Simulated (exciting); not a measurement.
# Electron–core-hole interaction in the Ag L₃ spectrum of AgI, part 2 of 2

How far do the exchange and direct terms reshape the Ag L₃ edge of AgI?

exciting sodium; X-ray absorption, core-level Bethe-Salpeter equation, exchange and statically screened direct term, Tamm-Dancoff, all-electron LAPW+lo PBE.

So far. Step 6 (Exchange alone): Maxima (height): 14.1 eV (0.95) and 19.9 eV (1.08). The spectrum is that of the independent-particle run within 1 %. Step 7 (A changed run): The input has a fault: far too few empty states in the screening. Against the singlet run the r.m.s. difference is 10 %. The highest maximum lies at 6.9 eV (1.05), against 8.4 eV (1.00). The first bright state moves from 0.00 to -0.36 eV. Too few states underscreen, so the attraction is too strong.

The database entry behind the starting cell differs from later determinations by our own check (about 0.3 % short), so it need not match the best structure at ambient conditions.

### Step 8. Coarser mesh

Changed against the first singlet run: k mesh from 4×4×4 to 2×2×2.

Input file input.xml:

```
<input>
  <title>AgI</title>
  <structure speciespath="." autormt="false" epslat="1.0e-5">
    <crystal>
      <basevect>0.0000000000 6.1160986012 6.1160986012</basevect>
      <basevect>6.1160986012 0.0000000000 6.1160986012</basevect>
      <basevect>6.1160986012 6.1160986012 0.0000000000</basevect>
    </crystal>
    <species speciesfile="I.xml" rmt="2.300">
      <atom coord="0.7500000000 0.7500000000 0.7500000000"/>
    </species>
    <species speciesfile="Ag.xml" rmt="2.300">
      <atom coord="0.0000000000 0.0000000000 0.0000000000"/>
    </species>
  </structure>
  <groundstate do="skip" xctype="GGA_PBE" ngridk="4 4 4" rgkmax="7" gmaxvr="14" nempty="8" swidth="0.001" maxscl="100" epsengy="1e-5"/>
  <xs xstype="BSE" ngridk="2 2 2" ngridq="2 2 2" vkloff="0.097 0.273 0.493" rgkmax="7" nempty="29" gqmax="3" lmaxapwwf="5" lmaxemat="3" broad="0.04410" tevout="true">
    <energywindow intv="120.271 121.888" points="439"/>
    <screening screentype="full" nempty="50"/>
    <BSE xas="true" xasspecies="2" xasatom="1" xasedge="L3" bsetype="singlet" nstlxas="1 25"/>
    <qpointset>
      <qpoint>0 0 0</qpoint>
    </qpointset>
    <plan>
      <doonly task="xsgeneigvec"/>
      <doonly task="writepmatxs"/>
      <doonly task="scrgeneigvec"/>
      <doonly task="scrwritepmat"/>
      <doonly task="screen"/>
      <doonly task="scrcoulint"/>
    </plan>
  </xs>
</input>
```

Input file input.xml for the exchange start (cutoff and plan only):

```
  gqmax="2"
  <plan>
    <doonly task="exccoulint"/>
  </plan>
```

Input file input.xml for the last start (plan only):

```
  <plan>
    <doonly task="bse"/>
  </plan>
```

Launch:

```console
OMP_NUM_THREADS=1 mpirun -n 4 exciting
OMP_NUM_THREADS=1 mpirun -n 4 exciting
OMP_NUM_THREADS=4 exciting
```

Numbers of over 12 decimals in the logs are rounded to 6 here.

The program printed:

```text
| EXCITING SODIUM started for task xsgeneigvec ( 301)                          =
One-shot GS runs for BSE calculations
One-shot GS runs for k+qmt/2 grids
Info(xsgeneigvec): Generating eigenvectors for Q-point      1
Info(xsgeneigvec): Generation of eigenvectors finished
| EXCITING SODIUM started for task writepmatxs ( 320)                          =
Info(writepmatxs): Momentum matrix elements finished
| EXCITING SODIUM started for task scrgeneigvec ( 401)                         =
One-shot GS runs for BSE calculations
One-shot GS runs for k+qmt/2 grids
[...]
Info(setup_bse_block): Setting up RR part of hamiltonian
Info(setup_bse_block): Singlet spin state
Info(bse): Diagonalizing RR Hamiltonian (TDA)
Info(bse): Invoking Lapack routine ZHEEVR
       800 eigen solutions found in the interval:
         i1=       1 i2=     800
Info(bse): Writing excition energies and oscillator strengths to text file.
Info(makespectrum_dist): Making spectrum using formula for coupling with time reversed AR basis.
Info(makespectrum_dist): Using formalism for vanishing momentum transfer.
Info(writederived): Writing quantities derived from the macroscopic dielectric function.
Info(bselauncher): Spectrum finished for iqmt=  1
Info(bselauncher): All done for BSE type singlet
```

It took 75 s on 4 MPI ranks of Arm Neoverse V2, shared host.

Wall time by task: xsgeneigvec 3.8 s, writepmatxs 2.2 s, scrgeneigvec 1.5 s, scrwritepmat 1.7 s, screen 6.5 s, scrcoulint 7.1 s, exccoulint 46 s, bse 1.3 s.

These settings are cheaper. Against the singlet run the r.m.s. difference is 3 %. The highest maximum lies at 7.8 eV (1.00), against 8.4 eV (1.00). The first bright state moves from 0.00 to 0.10 eV. The lowest bare transition of this run lies at 1.39 eV, against 0.54. A coarse mesh samples few band energies, and it inflates the long-range part of the attraction.

| E (eV) | first run | this run |
| --- | --- | --- |
| -9.0 | 0.03 | 0.03 |
| -8.0 | 0.03 | 0.03 |
| -7.0 | 0.04 | 0.04 |
| -6.0 | 0.05 | 0.05 |
| -5.0 | 0.06 | 0.06 |
| -4.0 | 0.07 | 0.07 |
| -3.0 | 0.09 | 0.09 |
| -2.0 | 0.13 | 0.13 |
| -1.0 | 0.21 | 0.22 |
| 0.0 | 0.35 | 0.37 |
| 1.0 | 0.58 | 0.59 |
| 2.0 | 0.82 | 0.78 |
| 3.0 | 0.84 | 0.82 |
| 4.0 | 0.87 | 0.88 |
| 5.0 | 0.88 | 0.92 |
| 6.0 | 0.92 | 0.96 |
| 7.0 | 0.99 | 0.98 |
| 8.0 | 1.00 | 0.99 |
| 9.0 | 0.99 | 0.95 |
| 10.0 | 0.96 | 0.94 |
| 11.0 | 0.92 | 0.93 |
| 12.0 | 0.93 | 0.93 |
| 13.0 | 0.94 | 0.90 |
| 14.0 | 0.90 | 0.93 |
| 15.0 | 0.88 | 0.90 |
| 16.0 | 0.86 | 0.88 |
| 17.0 | 0.88 | 0.91 |
| 18.0 | 0.90 | 0.90 |
| 19.0 | 0.87 | 0.83 |
| 20.0 | 0.78 | 0.80 |
| 21.0 | 0.70 | 0.70 |

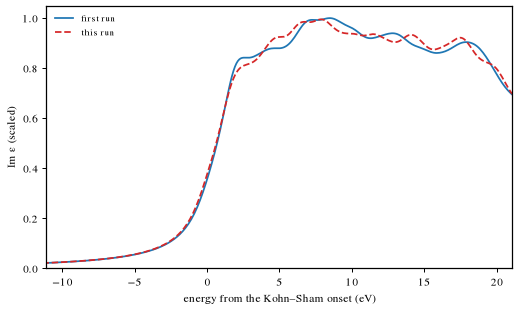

This run beside the first singlet run.

### Step 9. From independent particles to the full kernel

| level | curve passes 0.15 (eV) | highest maximum (eV) | its height |
| --- | --- | --- | --- |
| IP | 0.2 | 19.9 | 1.08 |
| RPA | 0.2 | 19.9 | 1.08 |
| singlet | -1.6 | 8.4 | 1.00 |

| E (eV) | IP | RPA | singlet |
| --- | --- | --- | --- |
| -9.0 | 0.02 | 0.02 | 0.03 |
| -8.0 | 0.02 | 0.02 | 0.03 |
| -7.0 | 0.03 | 0.03 | 0.04 |
| -6.0 | 0.03 | 0.03 | 0.05 |
| -5.0 | 0.04 | 0.04 | 0.06 |
| -4.0 | 0.04 | 0.04 | 0.07 |
| -3.0 | 0.05 | 0.05 | 0.09 |
| -2.0 | 0.07 | 0.07 | 0.13 |
| -1.0 | 0.09 | 0.09 | 0.21 |
| 0.0 | 0.14 | 0.14 | 0.35 |
| 1.0 | 0.23 | 0.23 | 0.58 |
| 2.0 | 0.40 | 0.40 | 0.82 |
| 3.0 | 0.55 | 0.55 | 0.84 |
| 4.0 | 0.63 | 0.63 | 0.87 |
| 5.0 | 0.68 | 0.68 | 0.88 |
| 6.0 | 0.70 | 0.70 | 0.92 |
| 7.0 | 0.76 | 0.76 | 0.99 |
| 8.0 | 0.82 | 0.82 | 1.00 |
| 9.0 | 0.86 | 0.86 | 0.99 |
| 10.0 | 0.88 | 0.88 | 0.96 |
| 11.0 | 0.89 | 0.89 | 0.92 |
| 12.0 | 0.89 | 0.89 | 0.93 |
| 13.0 | 0.92 | 0.92 | 0.94 |
| 14.0 | 0.95 | 0.95 | 0.90 |
| 15.0 | 0.94 | 0.94 | 0.88 |
| 16.0 | 0.93 | 0.93 | 0.86 |
| 17.0 | 0.93 | 0.93 | 0.88 |
| 18.0 | 0.98 | 0.98 | 0.90 |
| 19.0 | 1.05 | 1.05 | 0.87 |
| 20.0 | 1.08 | 1.08 | 0.78 |
| 21.0 | 1.02 | 1.02 | 0.70 |

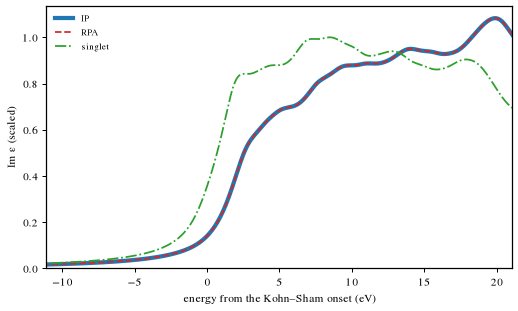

The spectrum at each level.

### Step 10. Results

- absorber and edge: Ag L₃, atom 2
- surroundings: 4 I at 2.80 Å (tetrahedral, site symmetry -43m)
- first bright state: 0.00 eV from the Kohn–Sham onset, on this mesh
- highest maximum: 8.4 eV
- cost of the BSE run: 15 min on 4 MPI ranks of Arm Neoverse V2, shared host; the last task ran on as many threads

**Reading.** Is a core exciton bound? Undecided on this mesh: the first bright state (over 5 % of the brightest) lies at 0.00 eV from the Kohn–Sham onset and at -0.54 eV from the lowest bare transition of its own mesh. Exchange alone changes the independent-particle spectrum by 0.0 % r.m.s. Binding energies aren't converged on 64 k points, and fine structure above the first lines is partly noise of the mesh. The kernel cutoff is low for a compact core orbital, so the effect of exchange is a lower bound. The zero comes from the unshifted 4×4×4 ground-state mesh; it is exact only where the band minimum lies on that mesh. The conduction states carry no spin here, so the exchange coupling to the spinor core hole is only partly held. This core level is treated alone, with no coupling to its spin–orbit partner. The Kohn–Sham onset, 3285 eV, is no photon energy (tabulated edge of the element: 3351 eV): the scale needs a rigid shift. No quasiparticle correction widens the gap or stretches the bands. Vibrations and energy-dependent lifetimes are left out. The structure is a published determination, not relaxed.

[Banner, clock and machine lines of the logs are left out without a mark of their own.]

[Logs are printed without paths, hosts, clocks, repeated set-up lines and the standing remarks that a program may print on its own settings, such as how far it seeks lower states.]

[Hosts, paths, dates, database ids (printed as entryN), source tags and the programs' standing remarks are cut or masked in the printed files.]
